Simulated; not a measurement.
**Run report: CuPd$_{16}$, geometry relaxation (part 1 of 3)**

- system: CuPd$_{16}$ (slab, 17 atoms in the cell)
- method: DFT PBE+D3(BJ), scalar-relativistic, plane waves, PAW, no spin polarisation

The structure derives from an entry of the Crystallography Open Database. The input holds or restrains some coordinates. Forces given for the steps count only the free coordinates. Figures and captions count atoms from 1; the log counts them from 0 in places.

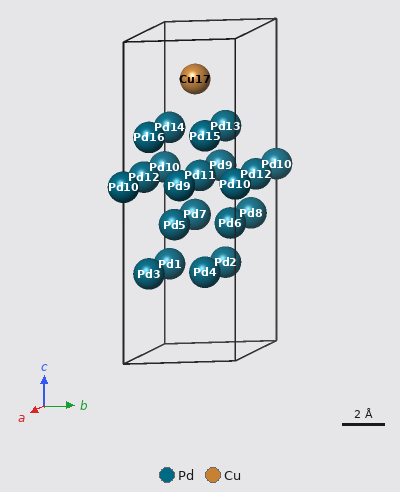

Figure 1. The structure as given in the input (spheres-only view of the cell of the calculation, with the vacuum cut short, seen slightly off an axis; atoms are numbered from 1 in the order of the input). An atom can appear more than once, as a periodic image.

Input:
```yaml
crystal:
  lattice:
    - [5.5005447805, 0.0, 0.0]
    - [-2.7502723903, 4.7636115146, 0.0]
    - [0.0, 0.0, 25.7367640098]
  atoms:
    - { symbol: Pd, position: [0.3333333333, 0.1666666667, 0.3302668508] }
    - { symbol: Pd, position: [0.3333333333, 0.6666666667, 0.3302668508] }
    - { symbol: Pd, position: [0.8333333333, 0.1666666667, 0.3302668508] }
    - { symbol: Pd, position: [0.8333333333, 0.6666666667, 0.3302668508] }
    - { symbol: Pd, position: [0.6666666667, 0.3333333333, 0.4175190012] }
    - { symbol: Pd, position: [0.6666666667, 0.8333333333, 0.4175190012] }
    - { symbol: Pd, position: [0.1666666667, 0.3333333333, 0.4175190012] }
    - { symbol: Pd, position: [0.1666666667, 0.8333333333, 0.4175190012] }
    - { symbol: Pd, position: [0.0, 0.5, 0.5046236144] }
    - { symbol: Pd, position: [0.0, 0.0, 0.5046236144] }
    - { symbol: Pd, position: [0.5, 0.5, 0.5046236144] }
    - { symbol: Pd, position: [0.5, 0.0, 0.5046236144] }
    - { symbol: Pd, position: [0.3333333333, 0.6666666667, 0.5928647376] }
    - { symbol: Pd, position: [0.3333333333, 0.1666666667, 0.5928647376] }
    - { symbol: Pd, position: [0.8333333333, 0.6666666667, 0.5928647376] }
    - { symbol: Pd, position: [0.8333333333, 0.1666666667, 0.5928647376] }
    - { symbol: Cu, position: [0.1666666667, 0.3333333333, 0.6783455696] }
basis:
  ecutwfc: 420
kpoints:
  mp_grid: { grid: [6, 6, 1] }
hamiltonian:
  xc: pbe
  dispersion: d3bj
scf:
  occupations: { method: gaussian, width: 0.1 }
output:
  forces: true
  eigenvalues: true
  write_density: true
  write_potential: true
  elf: true
  volumetric_format: npy
relax:
  adjacent_minimum: "off"
  f_tol: 0.03
  max_steps: 70
  constraints: [{ sites: [0, 1, 2, 3, 4, 5, 6, 7] }]
efield:
  axis: 3
  dipole_correction: true
```

Hardware: 4 threads of Intel Xeon @ 2.50GHz (Skylake/Cascade Lake), 189 GiB of memory available, shared host.

Command:
```bash
dft run input.yaml --threads 4 --pin off --max-ram 10240MiB --backend cpu --events-out ev --progress --plain --runs-dir out
```

Output:
```
Engine: dft, x86_64-unknown-linux-gnu
Pseudopotentials: kind: paw
Pseudopotential: Pd, paw, valence charge 18, recommended cutoff 420 eV (normal), Pd.paw
Pseudopotential: Cu, paw, valence charge 19, recommended cutoff 420 eV (normal), Cu.paw
Functional definition: PBE
  parameter kappa = 0.804
  parameter beta = 0.06672455060314922
  exchange = pbe_x(kappa = kappa, mu = beta*pi^2/3)
  correlation = pbe_c(beta = beta)
Crystal: 17 atoms, lattice volume = 674.366 Å³
Basis set: ecut = 420 eV, 13161 PW (Γ), exchange–correlation on 80×80×360 points (8 copies of the dense FFT grid, shifted against one another)
Bands: 185, of which v1, the nominal top of the filled ones, is band 154 counted from 1 (153 counted from 0)
Symmetry: 6 space group operations
Space group: P3m1 (ITA 156), of the structure as read, at distance tolerance 8.8e-5 Å
k-points: 7 of 36 (time reversal used)
Non-local potential: Pd, projectors of the file, l = 0: 2, l = 1: 2, l = 2: 2, l = 3: 1
Non-local potential: Cu, projectors of the file, l = 0: 3, l = 1: 2, l = 2: 3, l = 3: 1
PAW form: soft (Blöchl's): semilocal exchange-correlation on the pseudo side does not see the compensation charge
PAW one-centre angular grid: Pd, 590 points (default); XC on 64 Gauss nodes
PAW one-centre angular grid: Cu, 590 points (default); XC on 64 Gauss nodes
Initial density: superposition of atomic densities (neutral atoms: chi_scale 0, normalization atom), corrected by the library's trained network
Initial wavefunctions: pseudopotential atomic-orbital guess
Functional: x = pbe(κ = 0.804, μ = 0.2195149727645171), c = pbe(β = 0.06672455060314922)
SCF iter   1: F=—  HF=-118194.000274 eV  |F-HF|=—  |Δ(HF+E_count)|=         —  Δρ=1.13e-2  dr2=6.26e0  ethr=1.77e-3  p=0.211 e·Å  D=5.66e-2 V/Å  ΔV_dip=-1.46 eV  dr2_dipole=4.24e-2  V_vac-E_F(+/−)=3.47/4.93 eV  ⟨swp⟩=7.1  Hψ=5377  notcnv=0  defer=77
efield: sawtooth ramp at fractional position 0.9543 (placed from the atoms, in the widest stretch of the axis that holds none; the zero of the levels goes with the place), width 0.1000; the density the first Hamiltonian is built on has a dipole p = 0.211 e·Å; the dipole correction subtracts the counter field D = 5.66e-2 V/Å, which shifts the + side's vacuum level by -1.46 eV against the − side's; the planar-averaged density in the ramp window peaks in size at 5.2e-5 e/Å³
preconditioner: auto → LDOS  [metal: Δε(μ)=0.014 eV  Ē_g=6.637 eV  σ=0.100 eV  W_gap=0.08  n_scr=150 (ndim 8)  ℏωp=18.7 eV  f_vac=0.581  D(μ)=37.16/eV (n_scr^D=354)  β→1.0]
SCF iter   2: F=—  HF=-118193.888205 eV  |F-HF|=—  |Δ(HF+E_count)|=   1.12e-1  Δρ=7.59e-3  dr2=8.46e-1  ethr=1.77e-3  p=0.159 e·Å  D=4.26e-2 V/Å  ΔV_dip=-1.10 eV  dr2_dipole=1.94e-1  V_vac-E_F(+/−)=4.26/5.36 eV  ⟨swp⟩=2.0  Hψ=1531  notcnv=0  defer=149
SCF iter   3: F=—  HF=-118193.832439 eV  |F-HF|=—  |Δ(HF+E_count)|=   5.58e-2  Δρ=3.65e-3  dr2=4.73e-1  ethr=2.75e-4  p=0.178 e·Å  D=4.77e-2 V/Å  ΔV_dip=-1.23 eV  dr2_dipole=2.56e-2  V_vac-E_F(+/−)=4.00/5.23 eV  ⟨swp⟩=2.0  Hψ=1647  notcnv=0  defer=151
SCF iter   4: F=—  HF=-118193.825764 eV  |F-HF|=—  |Δ(HF+E_count)|=   6.68e-3  Δρ=1.95e-3  dr2=8.19e-2  ethr=1.54e-4  p=0.182 e·Å  D=4.87e-2 V/Å  ΔV_dip=-1.25 eV  dr2_dipole=5.70e-3  V_vac-E_F(+/−)=4.03/5.29 eV  ⟨swp⟩=2.0  Hψ=1331  notcnv=0  defer=151
SCF iter   5: F=—  HF=-118193.824665 eV  |F-HF|=—  |Δ(HF+E_count)|=   1.10e-3  Δρ=1.47e-3  dr2=1.47e-2  ethr=2.67e-5  p=0.190 e·Å  D=5.11e-2 V/Å  ΔV_dip=-1.31 eV  dr2_dipole=1.44e-3  V_vac-E_F(+/−)=3.99/5.30 eV  ⟨swp⟩=2.0  Hψ=1361  notcnv=0  defer=151
SCF iter   6: F=—  HF=-118193.824147 eV  |F-HF|=—  |Δ(HF+E_count)|=   5.18e-4  Δρ=5.72e-4  dr2=3.52e-3  ethr=4.79e-6  p=0.189 e·Å  D=5.06e-2 V/Å  ΔV_dip=-1.30 eV  dr2_dipole=2.37e-4  V_vac-E_F(+/−)=3.98/5.29 eV  ⟨swp⟩=2.0  Hψ=1697  notcnv=0  defer=131
SCF iter   7: F=—  HF=-118193.824572 eV  |F-HF|=—  |Δ(HF+E_count)|=   4.25e-4  Δρ=3.30e-4  dr2=9.46e-4  ethr=1.15e-6  p=0.189 e·Å  D=5.08e-2 V/Å  ΔV_dip=-1.31 eV  dr2_dipole=2.21e-5  V_vac-E_F(+/−)=3.97/5.28 eV  ⟨swp⟩=1.4  Hψ=1353  notcnv=0  defer=130
SCF iter   8: F=—  HF=-118193.824707 eV  |F-HF|=—  |Δ(HF+E_count)|=   1.35e-4  Δρ=6.42e-5  dr2=5.72e-5  ethr=3.08e-7  p=0.189 e·Å  D=5.06e-2 V/Å  ΔV_dip=-1.30 eV  dr2_dipole=4.45e-7  V_vac-E_F(+/−)=3.97/5.28 eV  ⟨swp⟩=2.0  Hψ=1576  notcnv=0  defer=130
SCF iter   9: F=-118193.824722 eV  HF=-118193.824727 eV  |F-HF|=5.10e-6  |Δ(HF+E_count)|=   2.02e-5  Δρ=2.81e-5  dr2=1.08e-5  ethr=7.33e-9  p=0.189 e·Å  D=5.06e-2 V/Å  ΔV_dip=-1.30 eV  dr2_dipole=2.19e-7  V_vac-E_F(+/−)=3.98/5.28 eV  ⟨swp⟩=23.7  Hψ=14921  notcnv=0
SCF 1 converged in 9 iterations: F = -118193.824722 eV  dr2 = 1.08e-5
  greatest PAW one-centre occupation: 1.000 electrons in one spin orbital (limit 2), on the Cu atom at site 16 (counted from 0), in its partial waves of l = 0
relax step   1: F+E_penalty+E_count = -118193.82472237 eV  Δ(F+E_penalty+E_count) = +0.000e0 eV  max|allowed force component| = 1.596e0 eV/Å  Δτ_max = 0.0000 Å  (9 SCF iters, dr2 threshold 2.25e-5 eV, accepted)
Initial density: handed on by an earlier stage of this run
Initial wavefunctions: those handed on with the density
iter 1 solved again at ethr=5.04e-4 eV; its pass at ethr=3.10e-3 eV (dr2=1.55e0 eV) is discarded
SCF iter   1: F=—  HF=-118194.150094 eV  |F-HF|=—  |Δ(HF+E_count)|=         —  Δρ=1.17e-2  dr2=1.43e0  ethr=5.04e-4  p=0.189 e·Å  D=5.06e-2 V/Å  ΔV_dip=-1.30 eV  dr2_dipole=3.10e-1  V_vac-E_F(+/−)=3.97/5.27 eV  ⟨swp⟩=1.0  Hψ=4212  notcnv=0  defer=148
efield: sawtooth ramp at fractional position 0.9543 (handed on by an earlier solve), width 0.1000; the density the first Hamiltonian is built on has a dipole p = 0.189 e·Å; the dipole correction subtracts the counter field D = 5.06e-2 V/Å, which shifts the + side's vacuum level by -1.30 eV against the − side's; the planar-averaged density in the ramp window peaks in size at 3.1e-6 e/Å³
preconditioner: auto → LDOS  [metal: Δε(μ)=0.009 eV  Ē_g=6.798 eV  σ=0.100 eV  W_gap=0.05  n_scr=150 (ndim 8)  ℏωp=18.7 eV  f_vac=0.582  D(μ)=42.27/eV (n_scr^D=404)  β→1.0]
SCF iter   2: F=—  HF=-118194.087509 eV  |F-HF|=—  |Δ(HF+E_count)|=   6.26e-2  Δρ=5.09e-3  dr2=4.26e-1  ethr=4.66e-4  p=0.170 e·Å  D=4.57e-2 V/Å  ΔV_dip=-1.18 eV  dr2_dipole=9.33e-2  V_vac-E_F(+/−)=4.10/5.27 eV  ⟨swp⟩=2.0  Hψ=1431  notcnv=0  defer=148
SCF iter   3: F=—  HF=-118194.097304 eV  |F-HF|=—  |Δ(HF+E_count)|=   9.80e-3  Δρ=6.81e-3  dr2=4.18e-1  ethr=1.39e-4  p=0.175 e·Å  D=4.70e-2 V/Å  ΔV_dip=-1.21 eV  dr2_dipole=6.40e-2  V_vac-E_F(+/−)=4.07/5.28 eV  ⟨swp⟩=2.0  Hψ=1811  notcnv=0  defer=148
SCF iter   4: F=—  HF=-118194.073806 eV  |F-HF|=—  |Δ(HF+E_count)|=   2.35e-2  Δρ=2.27e-3  dr2=5.79e-2  ethr=1.36e-4  p=0.169 e·Å  D=4.53e-2 V/Å  ΔV_dip=-1.17 eV  dr2_dipole=3.46e-3  V_vac-E_F(+/−)=4.12/5.28 eV  ⟨swp⟩=2.0  Hψ=1531  notcnv=0  defer=148
SCF iter   5: F=—  HF=-118194.087804 eV  |F-HF|=—  |Δ(HF+E_count)|=   1.40e-2  Δρ=1.53e-3  dr2=1.70e-2  ethr=1.88e-5  p=0.172 e·Å  D=4.62e-2 V/Å  ΔV_dip=-1.19 eV  dr2_dipole=2.18e-5  V_vac-E_F(+/−)=4.09/5.28 eV  ⟨swp⟩=2.0  Hψ=1840  notcnv=0  defer=149
SCF iter   6: F=—  HF=-118194.091235 eV  |F-HF|=—  |Δ(HF+E_count)|=   3.43e-3  Δρ=5.99e-4  dr2=5.06e-3  ethr=5.55e-6  p=0.173 e·Å  D=4.65e-2 V/Å  ΔV_dip=-1.20 eV  dr2_dipole=4.00e-6  V_vac-E_F(+/−)=4.09/5.28 eV  ⟨swp⟩=2.0  Hψ=1703  notcnv=0  defer=149
SCF iter   7: F=—  HF=-118194.091206 eV  |F-HF|=—  |Δ(HF+E_count)|=   2.90e-5  Δρ=4.24e-4  dr2=1.32e-3  ethr=1.65e-6  p=0.176 e·Å  D=4.71e-2 V/Å  ΔV_dip=-1.21 eV  dr2_dipole=1.87e-5  V_vac-E_F(+/−)=4.07/5.28 eV  ⟨swp⟩=1.9  Hψ=1507  notcnv=0  defer=149
SCF iter   8: F=—  HF=-118194.091113 eV  |F-HF|=—  |Δ(HF+E_count)|=   9.33e-5  Δρ=1.41e-4  dr2=2.83e-4  ethr=4.29e-7  p=0.176 e·Å  D=4.72e-2 V/Å  ΔV_dip=-1.21 eV  dr2_dipole=4.80e-6  V_vac-E_F(+/−)=4.07/5.28 eV  ⟨swp⟩=2.0  Hψ=1578  notcnv=0  defer=149
SCF iter   9: F=—  HF=-118194.091200 eV  |F-HF|=—  |Δ(HF+E_count)|=   8.69e-5  Δρ=8.23e-5  dr2=1.04e-4  ethr=9.21e-8  p=0.176 e·Å  D=4.73e-2 V/Å  ΔV_dip=-1.22 eV  dr2_dipole=8.16e-8  V_vac-E_F(+/−)=4.07/5.28 eV  ⟨swp⟩=2.0  Hψ=1469  notcnv=0  defer=149
SCF iter  10: F=-118194.091177 eV  HF=-118194.091194 eV  |F-HF|=1.71e-5  |Δ(HF+E_count)|=   5.45e-6  Δρ=5.25e-5  dr2=3.25e-5  ethr=3.26e-8  p=0.176 e·Å  D=4.72e-2 V/Å  ΔV_dip=-1.22 eV  dr2_dipole=1.61e-7  V_vac-E_F(+/−)=4.07/5.28 eV  ⟨swp⟩=21.6  Hψ=12820  notcnv=0
SCF 2 converged in 10 iterations: F = -118194.091177 eV  dr2 = 3.25e-5
[... from here on the iterations of each SCF are left out, up to the last one ...]
relax step   2: F+E_penalty+E_count = -118194.09117703 eV  Δ(F+E_penalty+E_count) = -2.665e-1 eV  max|allowed force component| = 6.922e-1 eV/Å  Δτ_max = 0.1948 Å  (10 SCF iters, dr2 threshold 1.00e-4 eV, accepted)
efield: sawtooth ramp at fractional position 0.9543 (handed on by an earlier solve), width 0.1000; the density the first Hamiltonian is built on has a dipole p = 0.176 e·Å; the dipole correction subtracts the counter field D = 4.72e-2 V/Å, which shifts the + side's vacuum level by -1.22 eV against the − side's; the planar-averaged density in the ramp window peaks in size at 4.7e-6 e/Å³
preconditioner: auto → LDOS  [metal: Δε(μ)=0.025 eV  Ē_g=6.877 eV  σ=0.100 eV  W_gap=0.14  n_scr=150 (ndim 8)  ℏωp=18.7 eV  f_vac=0.585  D(μ)=42.01/eV (n_scr^D=404)  β→1.0]
SCF 3 converged in 10 iterations: F = -118194.131658 eV  dr2 = 1.25e-5
relax step   3: F+E_penalty+E_count = -118194.13165758 eV  Δ(F+E_penalty+E_count) = -4.048e-2 eV  max|allowed force component| = 2.455e-1 eV/Å  Δτ_max = 0.1775 Å  (10 SCF iters, dr2 threshold 2.99e-5 eV, accepted)
efield: sawtooth ramp at fractional position 0.9543 (handed on by an earlier solve), width 0.1000; the density the first Hamiltonian is built on has a dipole p = 0.163 e·Å; the dipole correction subtracts the counter field D = 4.38e-2 V/Å, which shifts the + side's vacuum level by -1.13 eV against the − side's; the planar-averaged density in the ramp window peaks in size at 5.0e-6 e/Å³
preconditioner: auto → LDOS  [metal: Δε(μ)=0.013 eV  Ē_g=6.869 eV  σ=0.100 eV  W_gap=0.07  n_scr=150 (ndim 8)  ℏωp=18.7 eV  f_vac=0.584  D(μ)=40.50/eV (n_scr^D=392)  β→1.0]
SCF 4 converged in 8 iterations: F = -118194.136286 eV  dr2 = 2.56e-6
relax step   4: F+E_penalty+E_count = -118194.13628599 eV  Δ(F+E_penalty+E_count) = -4.628e-3 eV  max|allowed force component| = 1.199e-2 eV/Å  Δτ_max = 0.0373 Å  (8 SCF iters, dr2 threshold 7.58e-6 eV, accepted)
iter 1 solved again at ethr=8.42e-10 eV; its pass at ethr=3.10e-3 eV (dr2=2.59e-6 eV) is discarded
SCF iter   1: F=—  HF=-118194.136280 eV  |F-HF|=—  |Δ(HF+E_count)|=         —  Δρ=1.39e-5  dr2=2.60e-6  ethr=8.42e-10  p=0.165 e·Å  D=4.44e-2 V/Å  ΔV_dip=-1.14 eV  dr2_dipole=1.82e-7  V_vac-E_F(+/−)=4.14/5.28 eV  ⟨swp⟩=1.0  Hψ=3038  notcnv=0
efield: sawtooth ramp at fractional position 0.9543 (handed on by an earlier solve), width 0.1000; the density the first Hamiltonian is built on has a dipole p = 0.165 e·Å; the dipole correction subtracts the counter field D = 4.44e-2 V/Å, which shifts the + side's vacuum level by -1.14 eV against the − side's; the planar-averaged density in the ramp window peaks in size at 4.9e-6 e/Å³
preconditioner: auto → LDOS  [metal: Δε(μ)=0.011 eV  Ē_g=6.864 eV  σ=0.100 eV  W_gap=0.06  n_scr=150 (ndim 8)  ℏωp=18.7 eV  f_vac=0.584  D(μ)=40.70/eV (n_scr^D=392)  β→1.0]
SCF iter   2: F=—  HF=-118194.136288 eV  |F-HF|=—  |Δ(HF+E_count)|=   7.91e-6  Δρ=6.70e-6  dr2=1.04e-6  ethr=8.42e-10  p=0.165 e·Å  D=4.44e-2 V/Å  ΔV_dip=-1.14 eV  dr2_dipole=1.36e-7  V_vac-E_F(+/−)=4.14/5.28 eV  ⟨swp⟩=2.0  Hψ=1321  notcnv=0
SCF iter   3: F=—  HF=-118194.136288 eV  |F-HF|=—  |Δ(HF+E_count)|=   6.26e-7  Δρ=9.46e-6  dr2=6.62e-7  ethr=3.40e-10  p=0.165 e·Å  D=4.44e-2 V/Å  ΔV_dip=-1.14 eV  dr2_dipole=3.00e-9  V_vac-E_F(+/−)=4.14/5.28 eV  ⟨swp⟩=2.0  Hψ=2223  notcnv=0
SCF iter   4: F=-118194.136288 eV  HF=-118194.136288 eV  |F-HF|=2.63e-7  |Δ(HF+E_count)|=   2.93e-7  Δρ=2.49e-6  dr2=7.48e-8  ethr=3.26e-11  p=0.165 e·Å  D=4.44e-2 V/Å  ΔV_dip=-1.14 eV  dr2_dipole=4.32e-9  V_vac-E_F(+/−)=4.14/5.28 eV  ⟨swp⟩=12.7  Hψ=10629  notcnv=0
SCF 5 converged in 4 iterations: F = -118194.136288 eV  dr2 = 7.48e-8
relax step   5: F+E_penalty+E_count = -118194.13628842 eV  Δ(F+E_penalty+E_count) = -2.429e-6 eV  max|allowed force component| = 1.189e-2 eV/Å  Δτ_max = 0.0000 Å  (4 SCF iters, accepted)
```

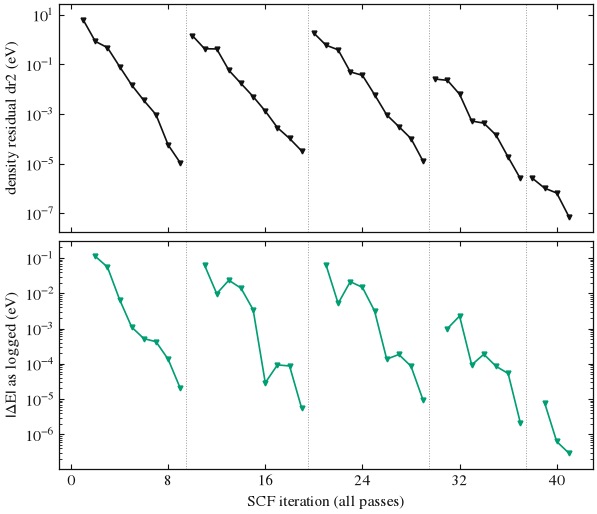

Figure 2. Convergence of the self-consistent field: density residual dr2 and size of the energy change against the SCF iteration. The dotted lines part the SCF passes of the relaxation: geometry steps, rejected trials and re-solves on a re-selected basis. The 5 passes take 4 to 10 iterations each, 41 in all.

The PBE+D3(BJ) relaxation behind this (17 atoms in its input) needed 4 min on 4 threads of Intel Xeon at 2.5 GHz (Skylake/Cascade Lake). The machine was shared, and the program was a development build.
